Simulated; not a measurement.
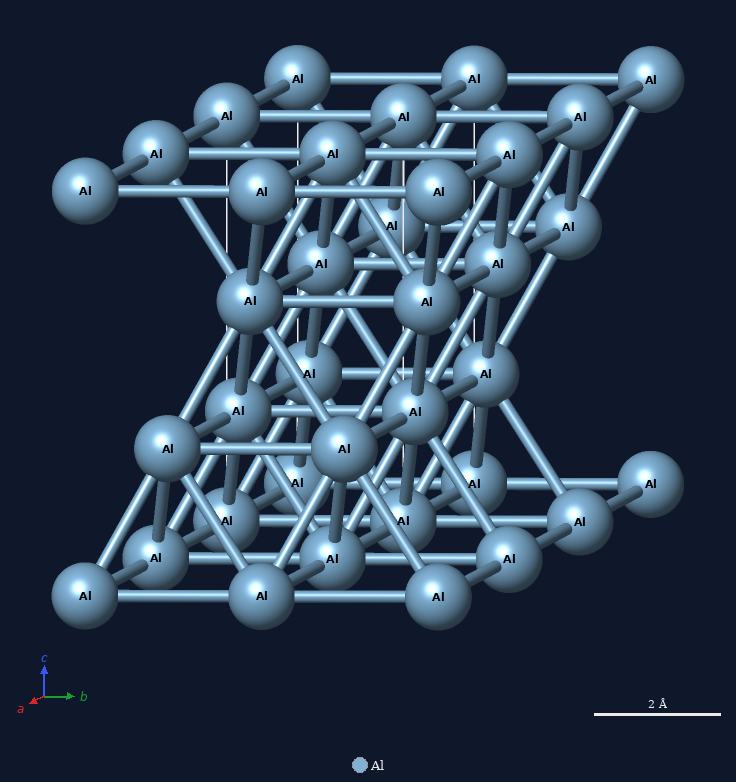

Fig. 1: The structure as given in the input (ball-and-stick view of the reduced cell, repeated 3 × 2 × 1, seen slightly off an axis). Near neighbours in the crystal (not all of them lie inside the picture): Al has 10 Al at 2.70 to 2.81 Å.

# Al: single-point calculation

The run: single-point calculation of Al (3 atoms in the cell). Method and program: DFT PBE, scalar-relativistic, plane waves, PAW, no spin polarisation.

The structure derives from a Materials Project entry. It belongs to a series of runs on one base structure; here: band edges of the strained film's bulk.

## The input
```yaml
crystal:
  lattice:
    - [4.6804888687, -1.15775e-05, -0.0184631067]
    - [-1.63731e-05, 6.6192571305, -0.0083013664]
    - [-2.3462726488, -0.0019107539, 1.5431834886]
  atoms:
    - { symbol: Al, position: [0.0, 0.0, 0.0] }
    - { symbol: Al, position: [0.3333333333, 0.6666666667, 0.0] }
    - { symbol: Al, position: [0.6666666667, 0.3333333333, 0.0] }
basis:
  ecutwfc: 420
kpoints:
  mp_grid: { grid: [8, 5, 22] }
hamiltonian:
  xc: pbe
scf:
  occupations: { method: gaussian, width: 0.1 }
output:
  forces: true
  stress: true
  eigenvalues: true
```

Run on 4 threads of Intel Xeon (Granite Rapids), 32 GiB of memory available, shared host.

Command:
```bash
dft run input.yaml --threads 4 --pin off --max-ram 8192MiB --backend cpu --events-out ev --progress --plain --runs-dir out
```

## What the program printed
```
Engine: dft, x86_64-unknown-linux-gnu
Pseudopotentials: kind: paw
Pseudopotential: Al, paw, valence charge 3, recommended cutoff 420 eV (normal), Al.paw
Functional definition: PBE
  parameter kappa = 0.804
  parameter beta = 0.06672455060314922
  exchange = pbe_x(kappa = kappa, mu = beta*pi^2/3)
  correlation = pbe_c(beta = beta)
Crystal: 3 atoms, lattice volume = 47.523 Å³
Basis set: ecut = 420 eV, 925 PW (Γ), exchange–correlation on 64×90×40 points (8 copies of the dense FFT grid, shifted against one another)
Bands: 9, of which v1, the nominal top of the filled ones, is band 5 counted from 1 (4 counted from 0)
Symmetry: 6 space group operations
Space group: P-1 (ITA 2), of the structure as read, at distance tolerance 3.6e-5 Å
k-points: 442 of 880
Non-local potential: Al, projectors of the file, l = 0: 2, l = 1: 2, l = 2: 1
PAW form: soft (Blöchl's): semilocal exchange-correlation on the pseudo side does not see the compensation charge
PAW one-centre angular grid: Al, 110 points (default); XC on 64 Gauss nodes
Initial density: superposition of atomic densities (neutral atoms: chi_scale 0, normalization atom), corrected by the library's trained network
Initial wavefunctions: pseudopotential atomic-orbital guess
Functional: x = pbe(κ = 0.804, μ = 0.2195149727645171), c = pbe(β = 0.06672455060314922)
SCF iter   1: F=—  HF=-1612.387764 eV  |F-HF|=—  |Δ(HF+E_count)|=         —  Δρ=1.01e-3  dr2=4.11e-4  ethr=1.77e-3  ⟨swp⟩=5.6  Hψ=31137  notcnv=0
preconditioner: auto → none  [metal: Δε(μ)=0.015 eV  Ē_g=8.281 eV  σ=0.100 eV  W_gap=0.08  n_scr=4 (ndim 8)  ℏωp=16.2 eV  f_vac=0.000  D(μ)=0.94/eV (n_scr^D=2)  sad-step TF]
SCF iter   2: F=—  HF=-1612.387789 eV  |F-HF|=—  |Δ(HF+E_count)|=   2.53e-5  Δρ=6.19e-4  dr2=1.61e-4  ethr=4.57e-6  ⟨swp⟩=1.5  Hψ=7961  notcnv=0
SCF iter   3: F=—  HF=-1612.387783 eV  |F-HF|=—  |Δ(HF+E_count)|=   6.43e-6  Δρ=3.38e-5  dr2=3.59e-7  ethr=1.78e-6  ⟨swp⟩=1.6  Hψ=4554  notcnv=0
SCF iter   4: F=—  HF=-1612.387770 eV  |F-HF|=—  |Δ(HF+E_count)|=   1.30e-5  Δρ=8.10e-6  dr2=1.95e-8  ethr=3.99e-9  ⟨swp⟩=2.0  Hψ=5762  notcnv=0
iter 5 did not close the SCF: its close was put off for the readings that it lacked (scf_convergence_deferred on its scf_iter line)
SCF iter   5: F=-1612.387770 eV  HF=-1612.387770 eV  |F-HF|=9.32e-11  |Δ(HF+E_count)|=   1.41e-8  Δρ=7.78e-7  dr2=3.07e-10  ethr=2.17e-10  ⟨swp⟩=1.6  Hψ=4978  notcnv=0
SCF iter   6: F=-1612.387770 eV  HF=-1612.387770 eV  |F-HF|=2.96e-12  |Δ(HF+E_count)|=  7.94e-11  Δρ=1.10e-7  dr2=5.81e-12  ethr=3.41e-12  ⟨swp⟩=2.1  Hψ=14176  notcnv=0
SCF 1 converged in 6 iterations: F = -1612.387770 eV  dr2 = 5.81e-12
  greatest PAW one-centre occupation: 0.449 electrons in one spin orbital (limit 2), on the Al atom at site 2 (counted from 0), in its partial waves of l = 0
```

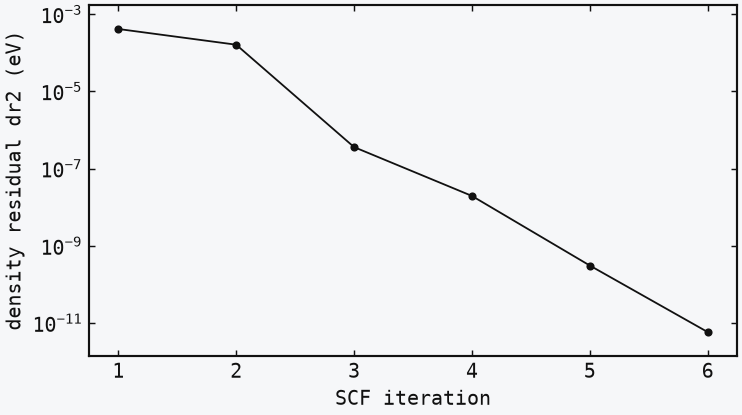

Fig. 2: Convergence of the self-consistent field: density residual dr2 against the SCF iteration. The residual falls at every step.

```
SCF converged after 6 iterations
Free energy (F): -1612.387770 eV
Harris-Foulkes:  -1612.387770 eV  (|F-HF|=2.96e-12)
Internal energy: -1612.383088 eV  (E = F + TS)
E sigma→0 (E₀):  -1612.385429 eV
Entropy (-TS):   -0.004682 eV (-1.561 meV/atom)
Fermi energy:    8.361895 eV
--- Per-component energies (eV) ---
  E_band       = 34.420347
  E_kinetic    = 70.433752
  E_local      = 30.979729  (includes V_loc(G=0)·N_el)
  E_nonlocal   = 31.415675
  E_hartree    = 0.422678
  E_xc         = -120.071046
  E_vxc        = -88.004153  (∫ρ·V_xc dr)
  E_paw        = -1402.324405  (= ΣΔE_a)
  E_vpaw       = -11.250006  (= ΣTr[D̂ρ^β])
  E_aug_tail   = -0.000006  (compensation charges beyond the density's cutoff)
  E_ewald      = -223.239466
  E_smearing   = -0.004682  (= −TS)
  E_closure    = 0.000000  (closes the sum)
  Σ components = -1612.387770   (vs F -1612.387770, Δ=0.00e0)
--- Forces (eV/Å), atoms counted from 1 ---
  atom   1  Al     0.00000000     0.00000000     0.00000000
  atom   2  Al     0.00000000     0.00000000     0.00000000
  atom   3  Al     0.00000000     0.00000000     0.00000000
  max |Σ_I F_I| component: 2.05e-24 eV/Å
--- Stress (GPa, compression-positive) ---
        6.925038      -1.930711      -0.024698
       -1.930711       7.270537      -0.016665
       -0.024698      -0.016665       0.015262
  P = ⅓ Tr σ = 4.7369 GPa (47.369 kbar)
--- Band table (eV; the first three rows and the last of 442) ---
  k-point 0: bands = ["-3.0438", "0.2872", "0.2872", "9.8916", "9.8916", "17.1169", "17.1169", "18.9906", "18.9906"]
  k-point 1: bands = ["-2.9141", "0.4104", "0.4169", "9.9925", "10.0026", "15.4471", "15.6863", "17.6309", "18.5165"]
  k-point 2: bands = ["-2.5256", "0.7857", "0.7987", "10.2796", "10.2945", "13.4047", "13.6280", "15.5217", "16.5151"]
  k-point 441: bands = ["1.7661", "2.3892", "4.4637", "5.1630", "7.4332", "9.6909", "10.2326", "11.9892", "14.3722"]
```

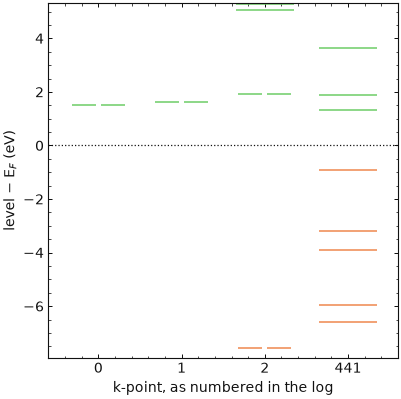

Fig. 3: Kohn–Sham levels near the Fermi level (dotted) at the few k-points that the log prints; levels within 0.02 eV of each other stand side by side. The system is metallic on the full mesh.

## Summary

- outcome: converged
- space group (tolerance 0.01 Å): C2/m (12)
- electrons treated: 9
- free energy: −1612.3878 eV
- Fermi energy: 8.362 eV
- gap on the k-point mesh: none (metallic)
- pressure: 4.74 GPa
- largest force (length of the vector): under 0.001 eV/Å
- wall time: 1.6 s (CPU time 5.8 s)
- peak memory: 0.52 GiB
